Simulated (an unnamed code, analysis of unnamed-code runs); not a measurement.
# How often does K try the jump in K2TiF6 (P-3m1)?, part 2 of 2

Aim: the prefactor of a hop in K2TiF6 (P-3m1) (V_K hop (4.3 Å), charge −1) from the modes of the moving atom at the start and at the top of a path found beforehand. Model: a cell of 54 host atoms with 1 K taken out.

unnamed code; plane-wave PAW DFT, PBEsol; finite-difference force constants of the moving atom alone.

So far. Step 2 (Vibrations of the moving atom at the start point): The three modes are 96, 111 and 119 cm⁻¹: all real, a minimum for this atom with the others held.

**3. Vibrations of the moving atom at the top of the path**

The same at the top, where the mode along the path should be imaginary.

The input, qm1.top.modes/input.yaml:

```yaml
crystal:
  lattice:
    - [8.56710139, 4.94621829, 0.0]
    - [-8.56710139, 4.94621829, 0.0]
    - [0.0, 0.0, 9.27079575]
  atoms:
    - { symbol: K, position: [-0.00984499, 0.67374506, 0.34414314] }
    - { symbol: K, position: [0.50058798, 0.50061789, 0.50062795] }
[... 8 atom lines left out ...]
    - { symbol: F, position: [0.46530379, 0.6941308, 0.37928035] }
[... 3 atom lines left out ...]
    - { symbol: F, position: [0.69373595, 0.46546334, 0.37879113] }
    - { symbol: F, position: [0.15437892, 0.52690603, 0.39582714] }
    - { symbol: F, position: [0.52692625, 0.15442835, 0.39506472] }
    - { symbol: F, position: [0.83762132, 0.83774315, 0.39102134] }
[... 15 atom lines left out ...]
    - { symbol: Ti, position: [0.31077604, 0.68953764, 0.50183882] }
    - { symbol: Ti, position: [0.6896079, 0.31086072, 0.50102197] }
[... 9 atom lines left out ...]
    - { symbol: F, position: [0.16216595, 0.16214586, 0.61062864] }
[... 1 atom line left out ...]
    - { symbol: F, position: [0.84579315, 0.47329824, 0.607256] }
[... 1 atom line left out ...]
    - { symbol: F, position: [0.53491088, 0.30706731, 0.62292011] }
[... 2 atom lines left out ...]
    - { symbol: F, position: [0.30731635, 0.5347805, 0.62346032] }
    - { symbol: F, position: [0.6947255, 0.16262488, 0.61792552] }
  symmetry: { detect: false }
total_charge: -1
basis:
  ecutwfc: 420
  xc_grid: 2
hamiltonian:
  xc: pbesol
kpoints:
  mp_grid: { grid: [1, 1, 1], shift: [0.25, 0.25, 0.25] }
scf:
  occupations: { method: fixed }
  max_iter: 120
phonons:
  supercell: [1, 1, 1]
  displaced_sites: [1]
  amplitude: 0.02
```

On the command line:

```bash
dft run input.yaml --threads 4 --pin off --max-ram 14131MiB --backend cpu --events-out ev --progress --plain --runs-dir out
```

Numbers of over 12 decimals in the logs are rounded to 6 here.

The program printed:

```text
[...]
Crystal: 53 atoms, lattice volume = 785.695 Å³
Basis set: ecut = 420 eV, 15427 PW (Γ), exchange–correlation on 144×144×128 points (8 copies of the dense FFT grid, shifted against one another)
Bands: 265, of which v1, the nominal top of the filled ones, is band 212 counted from 1 (211 counted from 0)
Symmetry: 1 space group operations
k-points: 1
[...]
SCF iter   1: F=—  HF=-60402.723756 eV  |F-HF|=—  |Δ(HF+E_count)|=         —  Δρ=1.76e-2  dr2=1.48e0  ethr=1.77e-3  ⟨swp⟩=4.0  Hψ=952  notcnv=0  defer=35
[...]
SCF iter  13: F=-60402.286646 eV  HF=-60402.286646 eV  |F-HF|=1.60e-10  |Δ(HF+E_count)|=   1.89e-9  Δρ=2.12e-7  dr2=3.93e-10  ethr=1.00e-12  ⟨swp⟩=13.0  Hψ=1358  notcnv=0
SCF 1 converged in 13 iterations: F = -60402.286646 eV  dr2 = 3.93e-10
[...]
SCF iter  11: F=-60402.284296 eV  HF=-60402.284296 eV  |F-HF|=2.18e-11  |Δ(HF+E_count)|=  3.27e-10  Δρ=1.05e-7  dr2=8.99e-11  ethr=1.00e-12  ⟨swp⟩=4.0  Hψ=801  notcnv=0
SCF 2 converged in 11 iterations: F = -60402.284296 eV  dr2 = 8.99e-11
[...]
SCF iter   7: F=-60402.284364 eV  HF=-60402.284364 eV  |F-HF|=1.46e-11  |Δ(HF+E_count)|=  1.16e-10  Δρ=6.01e-8  dr2=3.37e-11  ethr=1.00e-12  ⟨swp⟩=4.0  Hψ=769  notcnv=0
SCF 3 converged in 7 iterations: F = -60402.284364 eV  dr2 = 3.37e-11
[...]
SCF iter  11: F=-60402.286644 eV  HF=-60402.286644 eV  |F-HF|=2.18e-11  |Δ(HF+E_count)|=  2.69e-10  Δρ=7.69e-8  dr2=4.30e-11  ethr=1.00e-12  ⟨swp⟩=4.0  Hψ=778  notcnv=0
SCF 4 converged in 11 iterations: F = -60402.286644 eV  dr2 = 4.30e-11
[...]
SCF iter   8: F=-60402.286500 eV  HF=-60402.286500 eV  |F-HF|=1.46e-11  |Δ(HF+E_count)|=  1.82e-10  Δρ=4.04e-8  dr2=1.62e-11  ethr=1.00e-12  ⟨swp⟩=4.0  Hψ=748  notcnv=0
SCF 5 converged in 8 iterations: F = -60402.286500 eV  dr2 = 1.62e-11
[...]
SCF iter  11: F=-60402.286037 eV  HF=-60402.286037 eV  |F-HF|=3.64e-11  |Δ(HF+E_count)|=  1.75e-10  Δρ=8.81e-8  dr2=5.36e-11  ethr=1.00e-12  ⟨swp⟩=4.0  Hψ=775  notcnv=0
SCF 6 converged in 11 iterations: F = -60402.286037 eV  dr2 = 5.36e-11
[...]
SCF iter   7: F=-60402.286252 eV  HF=-60402.286252 eV  |F-HF|=1.60e-10  |Δ(HF+E_count)|=  5.31e-10  Δρ=8.67e-8  dr2=9.84e-11  ethr=1.00e-12  ⟨swp⟩=3.0  Hψ=831  notcnv=0
SCF 7 converged in 7 iterations: F = -60402.286252 eV  dr2 = 9.84e-11
SCF converged after 13 iterations
Free energy (F): -60402.286646 eV
[...]
Internal energy: -60402.286646 eV  (E = F + TS)
E sigma→0 (E₀):  -60402.286646 eV
Fermi energy:    1.477764 eV
[...]
--- Forces (eV/Å), atoms counted from 1 ---
  atom   1  K      0.00681664     0.00530488     0.00362359
  atom   2  K     -0.00169344     0.00358988    -0.00538625
  [... 8 atoms left out ...]
  atom  11  F      0.01055465    -0.00641599     0.00714468
  [... 3 atoms left out ...]
  atom  15  F     -0.00156378    -0.00053312     0.00363862
  atom  16  F     -0.00234826    -0.00345422    -0.00149557
  [... 1 atom left out ...]
  atom  18  F      0.00034692     0.00565094     0.00087806
  [... 15 atoms left out ...]
  atom  34  Ti     0.01698815    -0.00255735    -0.00150921
  atom  35  Ti    -0.02354655    -0.00729354     0.00324705
  [... 9 atoms left out ...]
  atom  45  F      0.00100911    -0.00575860     0.00138422
  [... 3 atoms left out ...]
  atom  49  F     -0.00453277     0.00265710    -0.00410746
  [... 2 atoms left out ...]
  atom  52  F     -0.00161597    -0.00046948    -0.00188261
  [... 1 atom left out ...]
  max |Σ_I F_I| component: 5.00e-7 eV/Å
--- Band table (eV) ---
[...]
transpose residual: 3.3e-4 eV/Å²
[...]
frequencies among the named sites at Γ of the cell (cm⁻¹): -98.84 172.54 283.84
  unstable modes among the named sites: 1
  frequencies as built, with no sum rule (cm⁻¹): -98.84 172.54 283.84
  zero-point energy: 0.028292 eV/cell   skipped modes (ω ≤ 0): 1, of them read as no rigid motion or as one in doubt: 1 (1.000e0 modes/cell left out, lowest -98.84 cm⁻¹)
[...]
```

Run time: 70 s. Hardware: 4 threads of Arm Neoverse V2, shared host; peak memory 1.4 GiB.

Read from the output:

```yaml
free_energy: -60402.2866 eV
frequencies_of_moving_atom: -98.84, 172.5, 283.8 cm⁻¹ (negative: imaginary)
```

The three modes are 99i, 173 and 284 cm⁻¹: one imaginary, a saddle of first order for this atom with the others held.

**4. Attempt frequency and hop rate**

Analysis of the runs above: harmonic transition-state theory from the moving atom's modes alone (Vineyard), PBEsol.

It gives:

```
attempt frequency : 0.7753 THz
```

The hop rate by temperature:

```
temperature (K)  hop rate (1/s)
            200         7.6e-21
            300         3.6e-10
            400          7.7e-5
            600            16.6
            800            7717
           1000           3.1e5
```

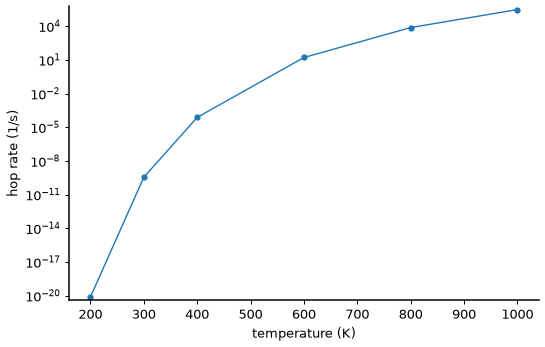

Hop rate against temperature.

**5. Outcome**

* attempt frequency (attempt frequency and hop rate): 0.775 THz

What this shows: The attempt frequency, the product of the three frequencies at the start over that of the two real ones at the top (Vineyard), is 0.8 THz. With the barrier of 1.27 eV it gives 1.7e+01 hops a second at 600 K along this one path; equivalent neighbouring sites multiply that. The host's atoms were held, though they move along the path too, so the prefactor is rough. Limits: one k-point off the zone centre stands for the whole zone.

[Logs are printed without paths, hosts, clocks, repeated set-up lines and the standing remarks that a program may print on its own settings, such as how far it seeks lower states.]

[Hosts, paths, dates, database ids (printed as entryN), source tags and the programs' standing remarks are cut or masked in the printed files.]
